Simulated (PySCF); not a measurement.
# A series of single points on Al

System: Al (Fm-3m, 1 atom in the cell).
Method: Kohn-Sham DFT of a periodic cell in Gaussian orbitals, PBE, DZVP-MOLOPT-SR/GTH-PBE, no spin polarisation (PySCF 2.14.0).

The 7 runs differ only in the geometry, by an even scaling of the cell at fixed fractional positions. The structure derives from an entry of the Crystallography Open Database.

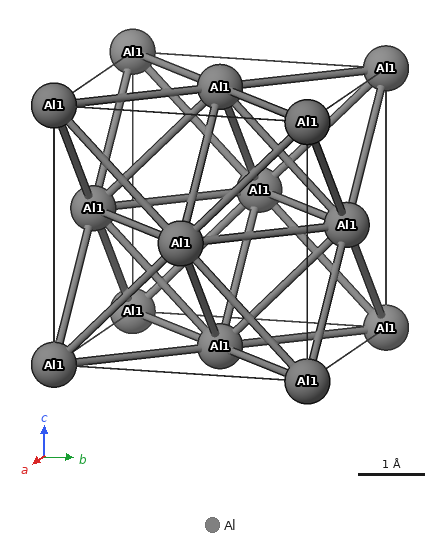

Figure 1. The structure of run 4 (ball-and-stick view of the cell 4 times as large as that of the calculation, set on its symmetry axes, seen slightly off an axis; atoms are numbered from 1 in the order of the input). An atom can appear more than once, as a periodic image.

**Input of run 4**
```python
import json
import numpy as np
from pyscf.pbc import gto, scf, dft, df
from pyscf.pbc.tools import pyscf_ase
import spglib
from ase import Atoms
from ase.io import read

conv = read('Al.cif')
a, x, z = spglib.find_primitive((conv.cell[:], conv.get_scaled_positions(), conv.numbers), symprec=1e-4)
atoms = Atoms(z, cell=a, scaled_positions=x, pbc=True)
cell = pyscf_ase.cell_from_ase(atoms)
cell.basis = 'DZVP-MOLOPT-SR-GTH-q3'
cell.pseudo = 'GTH-PBE-q3'
cell.ke_cutoff = 50  # hartree
cell.exp_to_discard = 0.02
cell.precision = 1e-08
cell.max_memory = 5880  # MB
cell.verbose = 4
cell.build()

res = {}
kpts = cell.make_kpts([8, 8, 8])
mf = dft.KRKS(cell, kpts, xc='pbe')
mf = mf.multigrid_numint()
mf = mf.smearing(sigma=0.00183747, method='fermi')  # hartree
mf.conv_tol = 1e-07
mf.max_cycle = 60

atoms.calc = pyscf_ase.PySCF(method=mf)
print('ASE energy = %.8f eV' % atoms.get_potential_energy())
mf = atoms.calc.method_scan
res.update(converged=bool(mf.converged), e_tot=mf.e_tot, nelec=cell.nelectron, nao=cell.nao, mesh=list(map(int, cell.mesh)), a=cell.lattice_vectors().tolist(), coords=cell.atom_coords().tolist(),
           mo_energy=[np.real(x).tolist() for x in mf.mo_energy], mo_occ=[np.real(x).tolist() for x in mf.mo_occ])
res.update(e_free=mf.e_free, e_zero=mf.e_zero)
res.update(kpts=cell.get_scaled_kpts(kpts).tolist())
res['parts'] = {k: float(np.real(v)) for k, v in mf.scf_summary.items() if np.isscalar(v)}
json.dump(res, open('results.json', 'w'))
if not mf.converged:
    raise SystemExit('SCF not converged')

print('levels (eV)')
for i, kp in enumerate(res['kpts'][:40]):
    print('k %7.4f %7.4f %7.4f  ' % tuple(kp), ' '.join('%.3f' % (x * 27.211386) for x in res['mo_energy'][i][:7]))

# Mulliken populations
dm, s = np.asarray(mf.make_rdm1()), np.asarray(mf.get_ovlp())
sites = cell.aoslice_by_atom()[:, 2:]
tot = np.einsum('kij,kji->i', dm, s).real / len(kpts)
res['mulliken'] = [cell.atom_charge(i) - tot[a0:a1].sum() for i, (a0, a1) in enumerate(sites)]
print('Mulliken charges', np.round(res['mulliken'], 5))
res['done'] = True
json.dump(res, open('results.json', 'w'))
```

**File Al.cif of run 4**
```
data_Al
_cell_length_a 4.04961000
_cell_length_b 4.04961000
_cell_length_c 4.04961000
_cell_angle_alpha 90.00000000
_cell_angle_beta 90.00000000
_cell_angle_gamma 90.00000000
_space_group_name_H-M_alt 'Fm-3m'
_space_group_name_Hall '-F 4 2 3'
_space_group_IT_number 225
loop_
_space_group_symop_operation_xyz
'x,y,z'
'-x,-y,-z'
'-y,x,z'
'y,-x,-z'
'-x,-y,z'
'x,y,-z'
'y,-x,z'
'-y,x,-z'
'x,-y,-z'
'-x,y,z'
'-y,-x,-z'
'y,x,z'
'-x,y,-z'
'x,-y,z'
'y,x,-z'
'-y,-x,z'
'z,x,y'
'-z,-x,-y'
'z,-y,x'
'-z,y,-x'
'z,-x,-y'
'-z,x,y'
'z,y,-x'
'-z,-y,x'
'-z,x,-y'
'z,-x,y'
'-z,-y,-x'
'z,y,x'
'-z,-x,y'
'z,x,-y'
'-z,y,x'
'z,-y,-x'
'y,z,x'
'-y,-z,-x'
'x,z,-y'
'-x,-z,y'
'-y,z,-x'
'y,-z,x'
'-x,z,y'
'x,-z,-y'
'-y,-z,x'
'y,z,-x'
'-x,-z,-y'
'x,z,y'
'y,-z,-x'
'-y,z,x'
'x,-z,y'
'-x,z,-y'
'x,y+1/2,z+1/2'
'-x,-y+1/2,-z+1/2'
'-y,x+1/2,z+1/2'
'y,-x+1/2,-z+1/2'
'-x,-y+1/2,z+1/2'
'x,y+1/2,-z+1/2'
'y,-x+1/2,z+1/2'
'-y,x+1/2,-z+1/2'
'x,-y+1/2,-z+1/2'
'-x,y+1/2,z+1/2'
'-y,-x+1/2,-z+1/2'
'y,x+1/2,z+1/2'
'-x,y+1/2,-z+1/2'
'x,-y+1/2,z+1/2'
'y,x+1/2,-z+1/2'
'-y,-x+1/2,z+1/2'
'z,x+1/2,y+1/2'
'-z,-x+1/2,-y+1/2'
'z,-y+1/2,x+1/2'
'-z,y+1/2,-x+1/2'
'z,-x+1/2,-y+1/2'
'-z,x+1/2,y+1/2'
'z,y+1/2,-x+1/2'
'-z,-y+1/2,x+1/2'
'-z,x+1/2,-y+1/2'
'z,-x+1/2,y+1/2'
'-z,-y+1/2,-x+1/2'
'z,y+1/2,x+1/2'
'-z,-x+1/2,y+1/2'
'z,x+1/2,-y+1/2'
'-z,y+1/2,x+1/2'
'z,-y+1/2,-x+1/2'
'y,z+1/2,x+1/2'
'-y,-z+1/2,-x+1/2'
'x,z+1/2,-y+1/2'
'-x,-z+1/2,y+1/2'
'-y,z+1/2,-x+1/2'
'y,-z+1/2,x+1/2'
'-x,z+1/2,y+1/2'
'x,-z+1/2,-y+1/2'
'-y,-z+1/2,x+1/2'
'y,z+1/2,-x+1/2'
'-x,-z+1/2,-y+1/2'
'x,z+1/2,y+1/2'
'y,-z+1/2,-x+1/2'
'-y,z+1/2,x+1/2'
'x,-z+1/2,y+1/2'
'-x,z+1/2,-y+1/2'
'x+1/2,y,z+1/2'
'-x+1/2,-y,-z+1/2'
'-y+1/2,x,z+1/2'
'y+1/2,-x,-z+1/2'
'-x+1/2,-y,z+1/2'
'x+1/2,y,-z+1/2'
'y+1/2,-x,z+1/2'
'-y+1/2,x,-z+1/2'
'x+1/2,-y,-z+1/2'
'-x+1/2,y,z+1/2'
'-y+1/2,-x,-z+1/2'
'y+1/2,x,z+1/2'
'-x+1/2,y,-z+1/2'
'x+1/2,-y,z+1/2'
'y+1/2,x,-z+1/2'
'-y+1/2,-x,z+1/2'
'z+1/2,x,y+1/2'
'-z+1/2,-x,-y+1/2'
'z+1/2,-y,x+1/2'
'-z+1/2,y,-x+1/2'
'z+1/2,-x,-y+1/2'
'-z+1/2,x,y+1/2'
'z+1/2,y,-x+1/2'
'-z+1/2,-y,x+1/2'
'-z+1/2,x,-y+1/2'
'z+1/2,-x,y+1/2'
'-z+1/2,-y,-x+1/2'
'z+1/2,y,x+1/2'
'-z+1/2,-x,y+1/2'
'z+1/2,x,-y+1/2'
'-z+1/2,y,x+1/2'
'z+1/2,-y,-x+1/2'
'y+1/2,z,x+1/2'
'-y+1/2,-z,-x+1/2'
'x+1/2,z,-y+1/2'
'-x+1/2,-z,y+1/2'
'-y+1/2,z,-x+1/2'
'y+1/2,-z,x+1/2'
'-x+1/2,z,y+1/2'
'x+1/2,-z,-y+1/2'
'-y+1/2,-z,x+1/2'
'y+1/2,z,-x+1/2'
'-x+1/2,-z,-y+1/2'
'x+1/2,z,y+1/2'
'y+1/2,-z,-x+1/2'
'-y+1/2,z,x+1/2'
'x+1/2,-z,y+1/2'
'-x+1/2,z,-y+1/2'
'x+1/2,y+1/2,z'
'-x+1/2,-y+1/2,-z'
'-y+1/2,x+1/2,z'
'y+1/2,-x+1/2,-z'
'-x+1/2,-y+1/2,z'
'x+1/2,y+1/2,-z'
'y+1/2,-x+1/2,z'
'-y+1/2,x+1/2,-z'
'x+1/2,-y+1/2,-z'
'-x+1/2,y+1/2,z'
'-y+1/2,-x+1/2,-z'
'y+1/2,x+1/2,z'
'-x+1/2,y+1/2,-z'
'x+1/2,-y+1/2,z'
'y+1/2,x+1/2,-z'
'-y+1/2,-x+1/2,z'
'z+1/2,x+1/2,y'
'-z+1/2,-x+1/2,-y'
'z+1/2,-y+1/2,x'
'-z+1/2,y+1/2,-x'
'z+1/2,-x+1/2,-y'
'-z+1/2,x+1/2,y'
'z+1/2,y+1/2,-x'
'-z+1/2,-y+1/2,x'
'-z+1/2,x+1/2,-y'
'z+1/2,-x+1/2,y'
'-z+1/2,-y+1/2,-x'
'z+1/2,y+1/2,x'
'-z+1/2,-x+1/2,y'
'z+1/2,x+1/2,-y'
'-z+1/2,y+1/2,x'
'z+1/2,-y+1/2,-x'
'y+1/2,z+1/2,x'
'-y+1/2,-z+1/2,-x'
'x+1/2,z+1/2,-y'
'-x+1/2,-z+1/2,y'
'-y+1/2,z+1/2,-x'
'y+1/2,-z+1/2,x'
'-x+1/2,z+1/2,y'
'x+1/2,-z+1/2,-y'
'-y+1/2,-z+1/2,x'
'y+1/2,z+1/2,-x'
'-x+1/2,-z+1/2,-y'
'x+1/2,z+1/2,y'
'y+1/2,-z+1/2,-x'
'-y+1/2,z+1/2,x'
'x+1/2,-z+1/2,y'
'-x+1/2,z+1/2,-y'
loop_
_atom_site_label
_atom_site_type_symbol
_atom_site_symmetry_multiplicity
_atom_site_Wyckoff_symbol
_atom_site_fract_x
_atom_site_fract_y
_atom_site_fract_z
_atom_site_occupancy
Al1 Al 4 a 0.0000000000 0.0000000000 0.0000000000 1
```

Command:
```bash
OMP_NUM_THREADS=4 python -u run.py > log
```

Lattice vectors (Å) and fractional positions of run 4:
```
   0.000000    2.024805    2.024805
   2.024805    0.000000    2.024805
   2.024805    2.024805    0.000000
Al  0.000000  0.000000  0.000000
```

Run 5 has the same physical settings and fractional positions; its lattice vectors (Å) are:
```
   0.000000    2.038215    2.038215
   2.038215    0.000000    2.038215
   2.038215    2.038215    0.000000
```

**Results, with one run withheld**

| run | volume per atom (Å³) | free energy per atom, from the lowest run given (meV) |
| --- | --- | --- |
| 1 | 15.607 | 10.95 |
| 2 | 15.939 | 3.52 |
| 3 | 16.271 | 0.00 |
| 4 | 16.603 | 0.02 |
| 5 | 16.935 | ? |
| 6 | 17.267 | 9.34 |
| 7 | 17.599 | 18.03 |

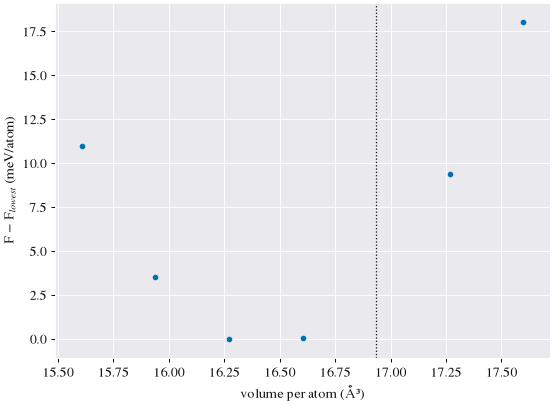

Figure 2. Free energy per atom of the runs given; the dotted line marks run 5.

What should run 5 give?

A cubic polynomial in V^(−2/3) (the Birch–Murnaghan form), fitted to the 6 runs given, misses them by under 0.01 meV per atom. With x = V^(−2/3) − 0.15415 Å⁻², it reads F = −0.28605 − 433 x + 3.8682e+05 x² + 1.1111e+05 x³ (meV per atom). At run 5 it gives 3.24 meV per atom, and the run itself gives 3.24. The fit has its minimum at 16.433 Å³ per atom, where V d²F/dV² gives 80.3 GPa: the bulk modulus at this level, since symmetry fixes the shape and the positions.

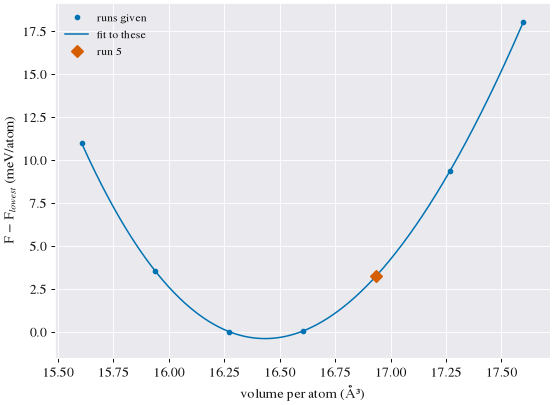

Figure 3. The fit and the withheld run.

**Output, shortened to warnings, some set-up lines, iterations and results (run 5)**
```
[...]
cycle= 1 E= -2.07106343916763  delta_E= 0.00208  |g|= 0.161  |ddm|= 42.8
cycle= 2 E= -2.07108148171075  delta_E= -1.8e-05  |g|= 0.00298  |ddm|= 1.49
cycle= 3 E= -2.07108144518031  delta_E= 3.65e-08  |g|= 9.49e-05  |ddm|= 0.0216
    sigma = 0.00183747  Optimized mu = 0.285714586166  entropy = 0.0815495788708
nelec by numeric integration = 3.000000000000015
    Total E(T) = -2.07108144660098  Free energy = -2.07123129150567  E0 = -2.07115636905332
Extra cycle  E= -2.07108144660098  delta_E= -1.42e-09  |g|= 2.01e-06  |ddm|= 0.00101
converged SCF energy = -2.07108144660098
ASE energy = -56.35699672 eV
levels (eV)
k  0.0000  0.0000  0.0000   -3.219 20.551 20.551 20.551 22.062 22.062 22.062
k -0.0000 -0.0000  0.1250   -2.812 16.228 19.539 19.539 23.437 23.437 24.188
k -0.0000 -0.0000  0.2500   -1.584 11.178 18.750 18.750 22.793 22.793 24.731
k -0.0000 -0.0000  0.3750   0.456 6.866 18.678 18.678 20.883 20.883 24.440
k -0.0000 -0.0000  0.5000   3.206 3.362 19.211 19.211 19.595 19.595 24.247
k  0.0000  0.0000  0.6250   0.456 6.866 18.678 18.678 20.883 20.883 24.440
k -0.0000 -0.0000  0.7500   -1.584 11.178 18.750 18.750 22.793 22.793 24.731
k -0.0000 -0.0000  0.8750   -2.812 16.228 19.539 19.539 23.437 23.437 24.188
k  0.0000  0.1250 -0.0000   -2.812 16.228 19.539 19.539 23.437 23.437 24.188
k  0.0000  0.1250  0.1250   -2.680 17.673 17.673 18.917 20.965 23.932 25.537
k -0.0000  0.1250  0.2500   -1.726 13.094 16.583 18.828 19.984 23.316 26.018
k -0.0000  0.1250  0.3750   0.048 8.559 16.234 17.271 18.954 24.436 25.321
k -0.0000  0.1250  0.5000   2.610 4.752 15.487 16.632 19.394 22.951 25.970
k -0.0000  0.1250  0.6250   1.672 5.937 14.519 17.809 20.720 22.084 26.001
k  0.0000  0.1250  0.7500   -0.630 9.967 14.388 19.699 22.017 22.670 25.909
k -0.0000  0.1250  0.8750   -2.132 14.332 15.430 21.624 21.873 24.436 24.505
k  0.0000  0.2500 -0.0000   -1.584 11.178 18.750 18.750 22.793 22.793 24.731
k  0.0000  0.2500  0.1250   -1.726 13.094 16.583 18.828 19.984 23.316 26.018
k  0.0000  0.2500  0.2500   -1.048 15.234 15.234 15.983 16.395 20.382 29.519
k -0.0000  0.2500  0.3750   0.452 10.965 13.469 14.634 16.884 21.289 28.428
k -0.0000  0.2500  0.5000   2.739 6.977 11.419 14.764 17.344 24.530 27.007
k -0.0000  0.2500  0.6250   3.679 5.770 10.259 15.637 18.544 25.975 27.647
k -0.0000  0.2500  0.7500   1.134 8.984 10.450 17.296 20.544 25.558 25.841
k  0.0000  0.2500  0.8750   -0.630 9.967 14.388 19.699 22.017 22.670 25.909
k  0.0000  0.3750 -0.0000   0.456 6.866 18.678 18.678 20.883 20.883 24.440
k  0.0000  0.3750  0.1250   0.048 8.559 16.234 17.271 18.954 24.436 25.321
k  0.0000  0.3750  0.2500   0.452 10.965 13.469 14.634 16.884 21.289 28.428
k  0.0000  0.3750  0.3750   1.665 10.376 13.791 13.791 13.928 18.633 31.751
k -0.0000  0.3750  0.5000   3.646 8.113 9.921 13.674 15.563 20.192 31.054
k -0.0000  0.3750  0.6250   5.880 6.395 7.296 14.281 16.688 24.157 29.434
[...]
```

Timing: 7 timed runs behind this took 10 to 13 s of wall time each (median 11 s), on 4 threads of Intel Xeon 6975P-C (Granite Rapids). The hosts were shared, so the times are rough.
